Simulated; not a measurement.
# Monolayer T-CdI2: surface electronic structure

Aim: the bands that angle-resolved photoemission would see on monolayer T-CdI2, and the vacuum level.

Program: an electronic-structure code. Level of theory: DFT, PBEsol, plane-wave PAW, default files, scalar-relativistic, in the first sound run; inputs show where later runs differ. Results are calculated unless marked as measured.

### Step 1. Set-up

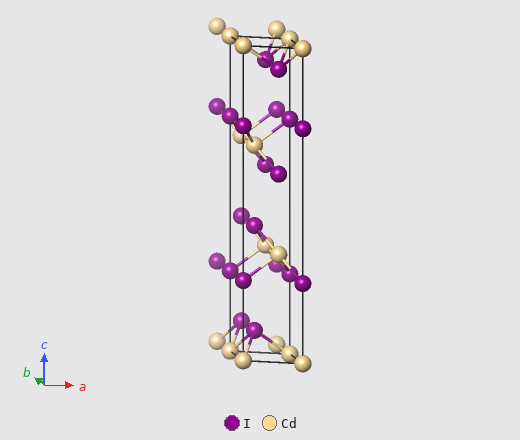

Start, viewed slightly off an axis; iodine purple, cadmium orange. 1×2×1 cells are drawn. Bonds to atoms that aren't drawn are left out. Some periodic images of atoms are drawn too.

As a file:

```cif
data_structure
_symmetry_space_group_name_H-M 'P-3m1'
_symmetry_Int_Tables_number 164
_cell_length_a 4.2887
_cell_length_b 4.2887
_cell_length_c 21.8468
_cell_angle_alpha 90.000
_cell_angle_beta 90.000
_cell_angle_gamma 120.000
_cell_volume 347.99
loop_
_atom_site_label
_atom_site_type_symbol
_atom_site_symmetry_multiplicity
_atom_site_Wyckoff_symbol
_atom_site_fract_x
_atom_site_fract_y
_atom_site_fract_z
_atom_site_occupancy
I1 I 2 c 0.00000 0.00000 0.74560 1
I2 I 2 d 0.66667 0.33333 0.58830 1
I3 I 2 d 0.66667 0.33333 0.92113 1
Cd1 Cd 1 a 0.00000 0.00000 0.00000 1
Cd2 Cd 2 d 0.33333 0.66667 0.66688 1
```

### Step 2. The crystal that the slab is cut from

The crystal itself, as given and without relaxation, is the reference for what the surface changes.

File input.yaml:

```yaml
crystal:
  lattice:
    - [4.2887031757, 0.0, 0.0]
    - [-2.1443515879, 3.7141258995, 0.0]
    - [0.0, 0.0, 21.84684629]
  atoms:
    - { symbol: I, position: [0.0, 0.0, 0.74560468] }
    - { symbol: I, position: [0.0, 0.0, 0.25439532] }
    - { symbol: I, position: [0.6666666667, 0.3333333333, 0.58830426] }
    - { symbol: I, position: [0.6666666667, 0.3333333333, 0.9211332] }
    - { symbol: I, position: [0.3333333333, 0.6666666667, 0.41169574] }
    - { symbol: I, position: [0.3333333333, 0.6666666667, 0.0788668] }
    - { symbol: Cd, position: [0.0, 0.0, 0.0] }
    - { symbol: Cd, position: [0.3333333333, 0.6666666667, 0.66687976] }
    - { symbol: Cd, position: [0.6666666667, 0.3333333333, 0.33312024] }
kpoints:
  mp_grid: { grid: [6, 6, 2] }
scf:
  occupations: { method: fermi_dirac, width: 0.02 }
  n_extra_bands: 12
hamiltonian:
  xc: pbesol
  pseudopotentials: { kind: paw }
output:
  forces: true
  stress: true
  efg: { contact_densities: true }
  dos:
    projected: true
    de: 0.05
    e_range: [-30, 12]
    nscf_kmesh: { grid: [12, 12, 2] }
```

Launch:

```bash
dft run input.yaml --threads 2 --pin off --max-ram 4096MiB --backend cpu --events-out ev --progress --plain --runs-dir out
```

Numbers of over 12 decimals in the logs are rounded to 6 here.

Output:

```text
scf.n_extra_bands = 12 over 81 filled bands (N_el = 162.0): the run solves 93 bands
Cd, I: output.efg is read without spin–orbit coupling, which moves field gradients at and beside such atoms by some per cent and up to a factor of two; PAW files take it under magnetization.noncollinear and magnetization.spin_orbit
Engine: dft, x86_64-unknown-linux-gnu
Pseudopotentials: kind: paw
Pseudopotential: I, paw, valence charge 17, recommended cutoff 420 eV (normal), I.paw
Pseudopotential: Cd, paw, valence charge 20, recommended cutoff 420 eV (normal), Cd.paw
Functional definition: PBEsol
  exchange = pbesol_x
  correlation = pbesol_c
Crystal: 9 atoms, lattice volume = 347.994 Å³
Basis set: ecut = 420 eV, 6787 PW (Γ), exchange–correlation on 60×60×300 points (8 copies of the dense FFT grid, shifted against one another)
Bands: 93, of which v1, the nominal top of the filled ones, is band 81 counted from 1 (80 counted from 0)
Symmetry: 12 space group operations
Space group: P-3m1 (ITA 164), of the structure as read, at distance tolerance 7.0e-5 Å
k-points: 14 of 72
Non-local potential: I, projectors of the file, l = 0: 2, l = 1: 2, l = 2: 2, l = 3: 2
Non-local potential: Cd, projectors of the file, l = 0: 3, l = 1: 2, l = 2: 2, l = 3: 1
PAW form: soft (Blöchl's): semilocal exchange-correlation on the pseudo side does not see the compensation charge
PAW frozen core: I, regenerated for the run's functional, and the local potential with it (the file was generated under x = pbe(κ = 0.804, μ = 0.219515), c = pbe(β = 0.066725))
PAW frozen core: Cd, regenerated for the run's functional, and the local potential with it (the file was generated under x = pbe(κ = 0.804, μ = 0.219515), c = pbe(β = 0.066725))
PAW one-centre angular grid: I, 590 points (default); XC on 64 Gauss nodes
PAW one-centre angular grid: Cd, 590 points (default); XC on 64 Gauss nodes
Initial density: superposition of atomic densities (neutral atoms: chi_scale 0, normalization atom), corrected by the library's trained network
Initial wavefunctions: pseudopotential atomic-orbital guess
Functional: x = pbesol(κ = 0.804, μ = 0.123457), c = pbesol(β = 0.046)
SCF iter   1: F=—  HF=-69150.917068 eV  |F-HF|=—  |Δ(HF+E_count)|=         —  Δρ=3.02e-3  dr2=3.80e-2  ethr=1.77e-3  ⟨swp⟩=8.1  Hψ=5209  notcnv=0  defer=3
preconditioner: auto → Resta (q_TF=auto, 2.402 Å⁻¹)  ε∞=3.8  [insulator: Δε(μ)=2.205 eV  Ē_g=10.554 eV  σ=0.020 eV  W_gap=1.00  n_scr=82 (ndim 8)  ℏωp=17.6 eV  f_vac=0.196  D(μ)=0.00/eV (n_scr^D=0)  ε∞_Penn≈3.8]
SCF iter   2: F=—  HF=-69150.908053 eV  |F-HF|=—  |Δ(HF+E_count)|=   9.01e-3  Δρ=1.32e-3  dr2=1.04e-2  ethr=2.35e-5  ⟨swp⟩=2.9  Hψ=2158  notcnv=0  defer=80
SCF iter   3: F=—  HF=-69150.906494 eV  |F-HF|=—  |Δ(HF+E_count)|=   1.56e-3  Δρ=3.45e-4  dr2=5.38e-4  ethr=6.44e-6  ⟨swp⟩=2.3  Hψ=1672  notcnv=0  defer=80
SCF iter   4: F=—  HF=-69150.906524 eV  |F-HF|=—  |Δ(HF+E_count)|=   3.00e-5  Δρ=1.56e-4  dr2=7.60e-5  ethr=3.32e-7  ⟨swp⟩=2.0  Hψ=1684  notcnv=0  defer=80
SCF iter   5: F=—  HF=-69150.906313 eV  |F-HF|=—  |Δ(HF+E_count)|=   2.11e-4  Δρ=4.91e-5  dr2=1.30e-5  ethr=4.69e-8  ⟨swp⟩=2.1  Hψ=1810  notcnv=0  defer=80
SCF iter   6: F=—  HF=-69150.906319 eV  |F-HF|=—  |Δ(HF+E_count)|=   6.28e-6  Δρ=1.11e-5  dr2=1.13e-6  ethr=8.05e-9  ⟨swp⟩=2.0  Hψ=1732  notcnv=0  defer=80
SCF iter   7: F=—  HF=-69150.906320 eV  |F-HF|=—  |Δ(HF+E_count)|=   9.40e-7  Δρ=3.88e-6  dr2=1.44e-7  ethr=6.98e-10  ⟨swp⟩=2.0  Hψ=1768  notcnv=0  defer=80
SCF iter   8: F=-69150.906320 eV  HF=-69150.906320 eV  |F-HF|=1.94e-8  |Δ(HF+E_count)|=   5.71e-8  Δρ=1.47e-6  dr2=3.81e-8  ethr=6.17e-11  ⟨swp⟩=11.6  Hψ=5717  notcnv=0
SCF 1 converged in 8 iterations: F = -69150.906320 eV  dr2 = 3.81e-8
  greatest PAW one-centre occupation: 1.000 electrons in one spin orbital (limit 2), on the Cd atom at site 8 (counted from 0), in its partial waves of l = 0
NSCF: frozen V_eff on 38 k-points
SCF converged after 8 iterations
Free energy (F): -69150.906320 eV
Harris-Foulkes:  -69150.906320 eV  (|F-HF|=1.94e-8)
Internal energy: -69150.906320 eV  (E = F + TS)
E sigma→0 (E₀):  -69150.906320 eV
Fermi energy:    6.212936 eV
--- Per-component energies (eV) ---
  E_band       = -3938.496565
  E_kinetic    = 2644.844532
  E_local      = -27055.352573  (includes V_loc(G=0)·N_el)
  E_nonlocal   = -420.940462
  E_hartree    = 13222.018159
  E_xc         = -1284.111411
  E_vxc        = -1426.561654  (∫ρ·V_xc dr)
  E_paw        = -40463.184673  (= ΣΔE_a)
  E_vpaw       = -4124.520844  (= ΣTr[D̂ρ^β])
  E_aug_tail   = 0.000150  (compensation charges beyond the density's cutoff)
  E_ewald      = -15797.678775
  E_core_change = 3.498732  (= ΣΔE_core)
  E_smearing   = -0.000000  (= −TS)
  E_closure    = -0.000000  (closes the sum)
  Σ components = -69150.906320   (vs F -69150.906320, Δ=0.00e0)
--- Forces (eV/Å), atoms counted from 1 ---
  atom   1  I     -0.00000000    -0.00000000    -0.19684628
  atom   2  I      0.00000000     0.00000000     0.19684628
  atom   3  I      0.00000000     0.00000000     0.19164208
  atom   4  I     -0.00000000     0.00000000     0.21465081
  atom   5  I     -0.00000000    -0.00000000    -0.19164208
  atom   6  I      0.00000000     0.00000000    -0.21465081
  atom   7  Cd     0.00000000     0.00000000     0.00000000
  atom   8  Cd    -0.00000000    -0.00000000     0.00772227
  atom   9  Cd     0.00000000     0.00000000    -0.00772227
  max |Σ_I F_I| component: 2.78e-17 eV/Å
--- Stress (GPa, compression-positive) ---
       -1.322891       0.000000      -0.000000
        0.000000      -1.322891       0.000000
       -0.000000       0.000000      -1.196380
  P = ⅓ Tr σ = -1.2807 GPa (-12.807 kbar)
--- PAW observables at the nuclei: V_zz in 10²¹ V/m², potentials from the cell's mean, atoms counted from 1 ---
  atom   1  I  V_zz =    -6.293294   η = 0.0000   by run symmetry: allowed
            electrostatic potential = -8886.835988 V   contact ρ = 1601688.794422 e/Å³
  atom   2  I  V_zz =    -6.293294   η = 0.0000   by run symmetry: allowed
            electrostatic potential = -8886.835988 V   contact ρ = 1601688.794422 e/Å³
  atom   3  I  V_zz =    -6.503995   η = 0.0000   by run symmetry: allowed
            electrostatic potential = -8886.828134 V   contact ρ = 1601688.635309 e/Å³
  atom   4  I  V_zz =    -6.204976   η = 0.0000   by run symmetry: allowed
            electrostatic potential = -8886.833436 V   contact ρ = 1601688.803404 e/Å³
  atom   5  I  V_zz =    -6.503995   η = 0.0000   by run symmetry: allowed
            electrostatic potential = -8886.828134 V   contact ρ = 1601688.635309 e/Å³
  atom   6  I  V_zz =    -6.204976   η = 0.0000   by run symmetry: allowed
            electrostatic potential = -8886.833436 V   contact ρ = 1601688.803404 e/Å³
  atom   7  Cd V_zz =    +0.130950   η = 0.0000   by run symmetry: allowed
            electrostatic potential = -7702.540761 V   contact ρ = 1034361.843120 e/Å³
  atom   8  Cd V_zz =    +0.172776   η = 0.0000   by run symmetry: allowed
            electrostatic potential = -7702.539668 V   contact ρ = 1034361.866621 e/Å³
  atom   9  Cd V_zz =    +0.172776   η = 0.0000   by run symmetry: allowed
            electrostatic potential = -7702.539668 V   contact ρ = 1034361.866621 e/Å³
--- Band table (eV; the first three rows and the last of 14) ---
  k-point 0: bands = [... 77 lower, 5.0554, 5.0554, 5.0596, 5.0596, 7.4426, 8.1489, 8.1501, 9.4497, ... 8 higher]
  k-point 1: bands = [... 77 lower, 5.0241, 5.0241, 5.0720, 5.0720, 7.6956, 7.6962, 8.3673, 9.4544, ... 8 higher]
  k-point 2: bands = [... 77 lower, 4.8494, 4.9924, 5.0216, 5.0790, 8.1810, 8.3787, 8.4248, 10.0291, ... 8 higher]
  k-point 13: bands = [... 77 lower, 4.4525, 4.5273, 4.6057, 4.6057, 8.1132, 8.1132, 8.1151, 10.7681, ... 8 higher]
```

The job ended after 61 s (2 threads of Intel Xeon Platinum 8375C at 2.90GHz (Ice Lake), shared host; peak memory 1.1 GiB; 1.9 min of CPU time).

This step gave:

```
free energy                                    : -69150.9063 eV
Fermi energy                                   : 6.213 eV
symmetry operations                            : 12
pressure                                       : -1.281 GPa
gap on the k-mesh                              : 2.240 eV
zero of energy                                 : valence-band maximum
share of occupied states in no projected shell : 0.0094 of the occupied states in the window
```

Maxima picked by a test of local sharpness, so broad peaks and shoulders can be missing; peaks within 0.45 eV of a curve's cut are left out. Valence peaks, by row:

```
photon energy (eV)  binding energy (eV)  height (% of the maximum within 13 eV)  main shell  its share (%)
              21.2                3.458                                   27.99        I 5p             99
              21.2               0.4578                                     100        I 5p          99.01
               150                11.41                                    31.9        I 5s          94.83
               150                7.308                                     100       Cd 4d          98.22
               150                3.508                                   10.79        I 5p          59.13
               150               0.4578                                   24.25        I 5p          94.44
               250                11.41                                   9.978        I 5s          86.34
               250                7.308                                     100       Cd 4d          99.45
               250               0.4578                                   9.178        I 5p          86.44
              1487                11.41                                   14.03        I 5s          89.82
              1487                7.308                                     100       Cd 4d          99.06
              1487                3.508                                   6.503        I 5p          66.03
              1487               0.4578                                   16.68        I 5p           92.4
              9252                11.41                                     100        I 5s          98.01
              9252                7.308                                   67.46       Cd 4d          91.98
              9252                3.458                                   29.13        I 5p          61.43
              9252               0.4578                                   65.15        I 5p          98.11
```

The spectra weight each projected shell by its atomic cross section (Dirac–Hartree–Slater) and angular factor, for unpolarised light with the analyser at 60° from the beam. Broadening, on top of any smearing of the DOS itself: a Gaussian of 0.6 eV and a Lorentzian of 0.2 eV plus 0.03 times the binding energy (full widths), Fermi edge at 300 K. Curves are cut 10 eV under the photon energy, above any shell that the free atom's threshold puts out of reach, or at the lower edge of the window: 6.2 eV at 21.2 eV, 13.5 eV at 150 eV, 13.5 eV at 250 eV, 13.5 eV at 1486.7 eV and 13.5 eV at 9251.7 eV. Dipole terms alone, which is rough above 3 keV; no background, satellites or final-state effects.

Share of each shell in the spectrum's area (%), by photon energy:

```
shell  21.2 eV  150 eV  250 eV  1486.7 eV  9251.7 eV
 I 5s      0.0    19.5     8.1       10.2       36.3
 I 5p     99.2    26.1    13.2       22.1       41.7
Cd 5s      0.0     1.7     0.7        0.8        2.8
Cd 4d      0.6    52.6    77.9       66.8       19.1
```

[end of part 1 of 4]

[Logs are printed without paths, hosts, clocks, repeated set-up lines and the standing remarks that a program may print on its own settings, such as how far it seeks lower states.]

[Hosts, paths, dates, database ids (printed as entryN), source tags and the programs' standing remarks are cut or masked in the printed files.]

[Maps of the electrostatic potential energy from the program leave out the sawtooth potential of an applied field or a dipole correction, so their vacuum need not be flat; work functions include it.]
